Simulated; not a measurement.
TiO$_{2}$: field-gradient calculation

- system: TiO$_{2}$ (C2/c, 6 atoms in the cell)
- method: DFT, PBE, PAW with the program's default frozen-core files, scalar-relativistic, no spin polarisation

The structure derives from an entry of the Crystallography Open Database. It belongs to a series of runs on one base structure; here: equal xy, yz and zx shear strains of -1 %, PAW files. Figures and captions count atoms from 1; the log counts them from 0 in places.

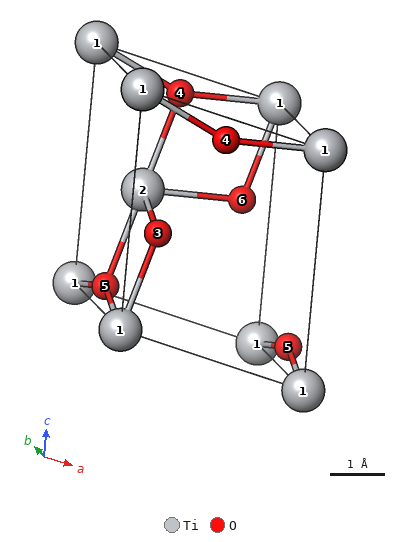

Fig. 1: The structure (ball-and-stick view of the reduced cell, seen slightly off an axis; atoms are numbered from 1 in the order of the input). Near neighbours in the crystal (not all of them lie inside the picture): Ti has 6 O at 1.93 to 1.97 Å; O has 3 Ti at 1.93 to 1.97 Å.

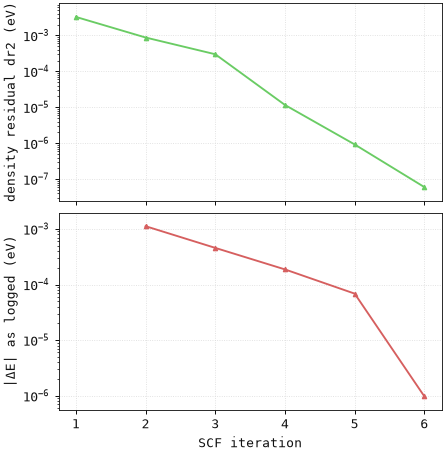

Fig. 2: Convergence of the self-consistent field: density residual dr2 and size of the energy change against the SCF iteration. The residual falls at every step.

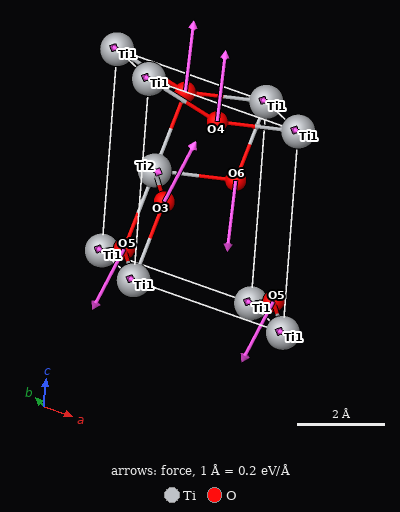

Fig. 3: Forces on the atoms as pink arrows (ball-and-stick view of the reduced cell, seen slightly off an axis; atoms are numbered from 1 in the order of the input). The largest act on all 4 O atoms (0.35 eV/Å). The geometry is not a stationary point of this energy.

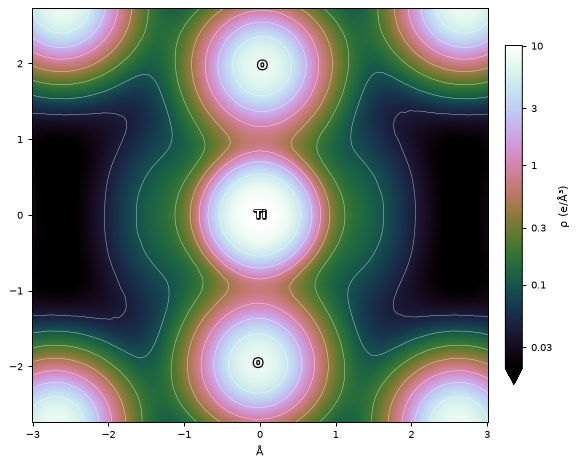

Fig. 4: Valence electron density on the (010) plane of the conventional cell. Away from the nuclei the density in this plane falls to 0.02 e/Å³ at its lowest. In a PAW calculation such maps are meaningful between the atoms, not at the nuclei.

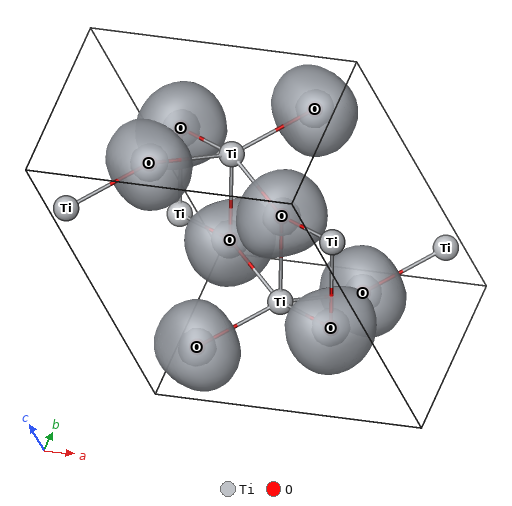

Fig. 5: Isosurface of the electron localisation function at 0.7 (grey), seen at an oblique angle. Only the valence region is drawn (cores and ρ < 0.01 e/Å³ removed). Sticks mark near contacts. The outline is the cell set on symmetry axes. Values along the shortest contacts: Ti–O (1.93 Å): the ELF is about 0.20 at the midpoint.

These pictures come from the run below.

Input file
```yaml
crystal:
  lattice:
    - [-1.9257475, 1.8781775, 4.757]
    - [1.8781775, -1.9257475, 4.757]
    - [1.9068225, 1.9068225, -4.775925]
  atoms:
    - { symbol: Ti, position: [0.0, 0.0, 0.0] }
    - { symbol: Ti, position: [0.75, 0.25, 0.5] }
    - { symbol: O, position: [0.2066, 0.2066, 0.0] }
    - { symbol: O, position: [0.9566, 0.4566, 0.5] }
    - { symbol: O, position: [0.5434, 0.0434, 0.5] }
    - { symbol: O, position: [0.7934, 0.7934, 0.0] }
kpoints:
  mp_grid: { grid: [13, 13, 13] }
scf:
  occupations: { method: fermi_dirac, width: 0.08 }
hamiltonian:
  xc: pbe
  pseudopotentials: { kind: paw }
output:
  forces: true
  stress: true
  eigenvalues: true
  efg: { contact_densities: true }
  write_density: true
  write_potential: true
  elf: true
  volumetric_format: npy
```

Launched with:
```bash
dft run input.yaml --threads 2 --pin off --max-ram 6144MiB --backend cpu --events-out ev --progress --plain --runs-dir out
```

The program's output
```
Engine: dft, x86_64-unknown-linux-gnu
Pseudopotentials: kind: paw
Pseudopotential: Ti, paw, valence charge 12, recommended cutoff 420 eV (normal), Ti.paw
Pseudopotential: O, paw, valence charge 6, recommended cutoff 420 eV (normal), O.paw
Functional definition: PBE
  parameter kappa = 0.804
  parameter beta = 0.06672455060314922
  exchange = pbe_x(kappa = kappa, mu = beta*pi^2/3)
  correlation = pbe_c(beta = beta)
Crystal: 6 atoms, lattice volume = 68.145 Å³
Basis set: ecut = 420 eV, 1311 PW (Γ), exchange–correlation on 80×80×80 points (8 copies of the dense FFT grid, shifted against one another)
Bands: 30, of which v1, the nominal top of the filled ones, is band 24 counted from 1 (23 counted from 0)
Symmetry: 4 space group operations
Space group: C2/c (ITA 15), of the structure as read, at distance tolerance 4.1e-5 Å
k-points: 595 of 2197
Non-local potential: Ti, projectors of the file, l = 0: 3, l = 1: 2, l = 2: 3, l = 3: 1
Non-local potential: O, projectors of the file, l = 0: 2, l = 1: 2, l = 2: 1
PAW form: soft (Blöchl's): semilocal exchange-correlation on the pseudo side does not see the compensation charge
PAW one-centre angular grid: Ti, 590 points (default); XC on 64 Gauss nodes
PAW one-centre angular grid: O, 110 points (default); XC on 64 Gauss nodes
Initial density: superposition of atomic densities (neutral atoms: chi_scale 0, normalization atom), corrected by the library's trained network
Initial wavefunctions: pseudopotential atomic-orbital guess
Functional: x = pbe(κ = 0.804, μ = 0.2195149727645171), c = pbe(β = 0.06672455060314922)
SCF iter   1: F=—  HF=-7277.451663 eV  |F-HF|=—  |Δ(HF+E_count)|=         —  Δρ=3.53e-3  dr2=3.27e-3  ethr=1.77e-3  ⟨swp⟩=4.5  Hψ=72071  notcnv=0
preconditioner: auto → Resta (q_TF=auto, 2.574 Å⁻¹)  ε∞=7.9  [insulator: Δε(μ)=2.191 eV  Ē_g=9.687 eV  σ=0.080 eV  W_gap=1.00  n_scr=18 (ndim 8)  ℏωp=25.4 eV  f_vac=0.103  D(μ)=0.00/eV (n_scr^D=0)  ε∞_Penn≈7.9]
SCF iter   2: F=—  HF=-7277.452787 eV  |F-HF|=—  |Δ(HF+E_count)|=   1.12e-3  Δρ=1.91e-3  dr2=8.74e-4  ethr=6.81e-6  ⟨swp⟩=2.1  Hψ=30126  notcnv=0
SCF iter   3: F=—  HF=-7277.453243 eV  |F-HF|=—  |Δ(HF+E_count)|=   4.56e-4  Δρ=9.54e-4  dr2=2.99e-4  ethr=1.82e-6  ⟨swp⟩=2.0  Hψ=24482  notcnv=0
SCF iter   4: F=—  HF=-7277.453430 eV  |F-HF|=—  |Δ(HF+E_count)|=   1.87e-4  Δρ=1.56e-4  dr2=1.16e-5  ethr=6.23e-7  ⟨swp⟩=2.1  Hψ=26036  notcnv=0
SCF iter   5: F=—  HF=-7277.453361 eV  |F-HF|=—  |Δ(HF+E_count)|=   6.86e-5  Δρ=4.22e-5  dr2=9.25e-7  ethr=2.41e-8  ⟨swp⟩=2.5  Hψ=29004  notcnv=0
SCF iter   6: F=-7277.453362 eV  HF=-7277.453362 eV  |F-HF|=1.58e-7  |Δ(HF+E_count)|=   9.73e-7  Δρ=1.16e-5  dr2=6.02e-8  ethr=2.08e-10  ⟨swp⟩=7.6  Hψ=118735  notcnv=0
SCF 1 converged in 6 iterations: F = -7277.453362 eV  dr2 = 6.02e-8
  greatest PAW one-centre occupation: 0.999 electrons in one spin orbital (limit 2), on the Ti atom at site 1 (counted from 0), in its partial waves of l = 0
SCF converged after 6 iterations
Free energy (F): -7277.453362 eV
Harris-Foulkes:  -7277.453362 eV  (|F-HF|=1.58e-7)
Internal energy: -7277.453362 eV  (E = F + TS)
E sigma→0 (E₀):  -7277.453362 eV
Entropy (-TS):   -0.000000 eV (-0.000 meV/atom)
Fermi energy:    8.482685 eV
--- Per-component energies (eV) ---
  E_band       = -455.199754
  E_kinetic    = 1249.037178
  E_local      = -3584.148508  (includes V_loc(G=0)·N_el)
  E_nonlocal   = 196.605482
  E_hartree    = 1392.034553
  E_xc         = -493.085639
  E_vxc        = -624.472297  (∫ρ·V_xc dr)
  E_paw        = -2722.401570  (= ΣΔE_a)
  E_vpaw       = -476.301650  (= ΣTr[D̂ρ^β])
  E_aug_tail   = 0.010128  (compensation charges beyond the density's cutoff)
  E_ewald      = -3315.504986
  E_smearing   = -0.000000  (= −TS)
  E_closure    = 0.000000  (closes the sum)
  Σ components = -7277.453362   (vs F -7277.453362, Δ=0.00e0)
--- Forces (eV/Å), atoms counted from 1 ---
  atom   1  Ti     0.03426734    -0.03426734     0.00000000
  atom   2  Ti    -0.03426734     0.03426734     0.00000000
  atom   3  O     -0.01792459     0.08287702     0.33546318
  atom   4  O      0.08287702    -0.01792459     0.33546318
  atom   5  O      0.01792459    -0.08287702    -0.33546318
  atom   6  O     -0.08287702     0.01792459    -0.33546318
  max |Σ_I F_I| component: 1.04e-17 eV/Å
--- Stress (GPa, compression-positive) ---
        4.600857       0.575642       0.986873
        0.575642       4.600857       0.986873
        0.986873       0.986873       8.643251
  P = ⅓ Tr σ = 5.9483 GPa (59.483 kbar)
--- PAW observables at the nuclei: V_zz in 10²¹ V/m², potentials from the cell's mean, atoms counted from 1 ---
  atom   1  Ti V_zz =    +0.378352   η = 0.4411   by run symmetry: allowed
            electrostatic potential = -2525.839611 V   contact ρ = 56792.374884 e/Å³
  atom   2  Ti V_zz =    +0.378352   η = 0.4411   by run symmetry: allowed
            electrostatic potential = -2525.839611 V   contact ρ = 56792.374884 e/Å³
  atom   3  O  V_zz =    +1.880383   η = 0.1015   by run symmetry: allowed
            electrostatic potential = -623.397873 V   contact ρ = 2157.350926 e/Å³
  atom   4  O  V_zz =    +1.880383   η = 0.1015   by run symmetry: allowed
            electrostatic potential = -623.397873 V   contact ρ = 2157.350926 e/Å³
  atom   5  O  V_zz =    +1.880383   η = 0.1015   by run symmetry: allowed
            electrostatic potential = -623.397873 V   contact ρ = 2157.350926 e/Å³
  atom   6  O  V_zz =    +1.880383   η = 0.1015   by run symmetry: allowed
            electrostatic potential = -623.397873 V   contact ρ = 2157.350926 e/Å³
--- Band table (eV; the first three rows and the last of 595) ---
  k-point 0: bands = ["-48.9854", "-48.9232", "-25.4782", "-25.2267", "-25.2266", "-25.1547", "-25.1519", "-25.0707", "-10.3489", "-9.3019", "-9.1675", "-8.8077", "3.3230", "3.4398", "3.4402", "3.9356", "5.1991", "5.2578", "5.2649", "6.5369", "6.5848", "6.6225", "6.8203", "6.8967", "9.4668", "10.2110", "11.4035", "11.4036", "11.4258", "11.4279"]
  k-point 1: bands = ["-48.9843", "-48.9239", "-25.4774", "-25.2385", "-25.2302", "-25.1607", "-25.1520", "-25.0679", "-10.2917", "-9.2676", "-9.1437", "-8.7923", "3.3127", "3.3148", "3.3767", "3.9357", "5.1405", "5.2754", "5.3353", "6.4309", "6.4633", "6.5740", "6.5948", "6.9139", "9.7343", "10.2518", "11.1167", "11.2521", "11.3291", "11.3894"]
  k-point 2: bands = ["-48.9810", "-48.9259", "-25.4753", "-25.2689", "-25.2398", "-25.1775", "-25.1512", "-25.0632", "-10.1283", "-9.1745", "-9.0758", "-8.7501", "3.0408", "3.2165", "3.2821", "3.9658", "4.8577", "5.3467", "5.4374", "5.9491", "6.1019", "6.1465", "6.6456", "7.0406", "10.2985", "10.3053", "10.6962", "11.0926", "11.1479", "11.4074"]
  k-point 594: bands = ["-48.9548", "-48.9538", "-25.2980", "-25.2812", "-25.2505", "-25.2368", "-25.1292", "-25.1284", "-9.7447", "-9.7107", "-9.0878", "-9.0675", "3.3552", "3.5301", "3.6382", "3.6778", "5.1478", "5.2246", "5.9504", "6.0134", "6.0939", "6.1523", "7.1113", "7.1350", "9.8647", "9.9527", "11.0590", "11.1369", "11.4099", "11.7211"]
```

File rho_z.tsv
```
# z_ang	rho[e/angstrom^3]
# format = dft-planar-average/11
# lattice	-1.925747500	1.878177500	4.757000000
# lattice	1.878177500	-1.925747500	4.757000000
# lattice	1.906822500	1.906822500	-4.775925000
# sites	6
# site	22	0.000000000	0.000000000	0.000000000
# site	22	-0.021355000	1.880607500	2.369037500
# site	8	-0.009827962	-0.009827962	1.965592400
# site	8	-0.031182962	1.870779538	4.334629900
# site	8	-0.011527038	1.890435462	0.403445100
# site	8	-0.037742038	-0.037742038	7.548407600
0.000000	9.863392e-1
0.137116	9.734938e-1
0.274233	9.357617e-1
0.411349	8.756935e-1
0.548465	7.979084e-1
0.685581	7.093058e-1
0.822698	6.187407e-1
0.959814	5.359313e-1
1.096930	4.698801e-1
1.234047	4.274918e-1
1.371163	4.129113e-1
1.508279	4.274918e-1
1.645395	4.698801e-1
1.782512	5.359313e-1
1.919628	6.187407e-1
2.056744	7.093058e-1
2.193861	7.979084e-1
2.330977	8.756935e-1
2.468093	9.357617e-1
2.605210	9.734938e-1
2.742326	9.863392e-1
2.879442	9.734938e-1
3.016558	9.357617e-1
3.153675	8.756935e-1
3.290791	7.979084e-1
3.427907	7.093058e-1
3.565024	6.187407e-1
3.702140	5.359313e-1
3.839256	4.698801e-1
3.976372	4.274918e-1
4.113489	4.129113e-1
4.250605	4.274918e-1
4.387721	4.698801e-1
4.524838	5.359313e-1
4.661954	6.187407e-1
4.799070	7.093058e-1
4.936186	7.979084e-1
5.073303	8.756935e-1
5.210419	9.357617e-1
5.347535	9.734938e-1
```

File v_z.tsv
```
# z_ang	v_es[eV]	v_tot[eV]
# format = dft-planar-average/11
# xc	pbe
# density_cutoff_ev	1680
# datasets	Ti=:simpson_from_first_knot:soft	O=:simpson_from_first_knot:soft
# lattice	-1.925747500	1.878177500	4.757000000
# lattice	1.878177500	-1.925747500	4.757000000
# lattice	1.906822500	1.906822500	-4.775925000
# sites	6
# site	22	0.000000000	0.000000000	0.000000000
# site	22	-0.021355000	1.880607500	2.369037500
# site	8	-0.009827962	-0.009827962	1.965592400
# site	8	-0.031182962	1.870779538	4.334629900
# site	8	-0.011527038	1.890435462	0.403445100
# site	8	-0.037742038	-0.037742038	7.548407600
0.000000	2.829236e0	-7.905708e0
0.137116	2.904935e0	-7.820287e0
0.274233	3.127777e0	-7.566996e0
0.411349	3.482729e0	-7.158987e0
0.548465	3.941592e0	-6.625501e0
0.685581	4.462557e0	-6.013561e0
0.822698	5.004966e0	-5.371716e0
0.959814	5.552932e0	-4.725211e0
1.096930	6.100768e0	-4.091228e0
1.234047	6.547411e0	-3.584513e0
1.371163	6.722879e0	-3.387334e0
1.508279	6.547411e0	-3.584513e0
1.645395	6.100768e0	-4.091228e0
1.782512	5.552932e0	-4.725211e0
1.919628	5.004966e0	-5.371716e0
2.056744	4.462557e0	-6.013561e0
2.193861	3.941592e0	-6.625501e0
2.330977	3.482729e0	-7.158987e0
2.468093	3.127777e0	-7.566996e0
2.605210	2.904935e0	-7.820287e0
2.742326	2.829236e0	-7.905708e0
2.879442	2.904935e0	-7.820287e0
3.016558	3.127777e0	-7.566996e0
3.153675	3.482729e0	-7.158987e0
3.290791	3.941592e0	-6.625501e0
3.427907	4.462557e0	-6.013561e0
3.565024	5.004966e0	-5.371716e0
3.702140	5.552932e0	-4.725211e0
3.839256	6.100768e0	-4.091228e0
3.976372	6.547411e0	-3.584513e0
4.113489	6.722879e0	-3.387334e0
4.250605	6.547411e0	-3.584513e0
4.387721	6.100768e0	-4.091228e0
4.524838	5.552932e0	-4.725211e0
4.661954	5.004966e0	-5.371716e0
4.799070	4.462557e0	-6.013561e0
4.936186	3.941592e0	-6.625501e0
5.073303	3.482729e0	-7.158987e0
5.210419	3.127777e0	-7.566996e0
5.347535	2.904935e0	-7.820287e0
```

Summary

- outcome: converged
- space group (tolerance 0.01 Å): C2/c (15)
- electrons treated: 48
- free energy: −7277.4534 eV
- Fermi energy: 8.483 eV
- pressure: 5.95 GPa
- field gradient V_zz (10²¹ V/m²): Ti 0.38, Ti 0.38, O 1.88, O 1.88, O 1.88, O 1.88
- largest force (length of the vector): 0.346 eV/Å
- hardware: 2 threads of Intel Xeon (Sapphire Rapids), 64 GiB of memory available, shared host
- wall time: 30 s (CPU time 59 s)
- peak memory: 1.1 GiB
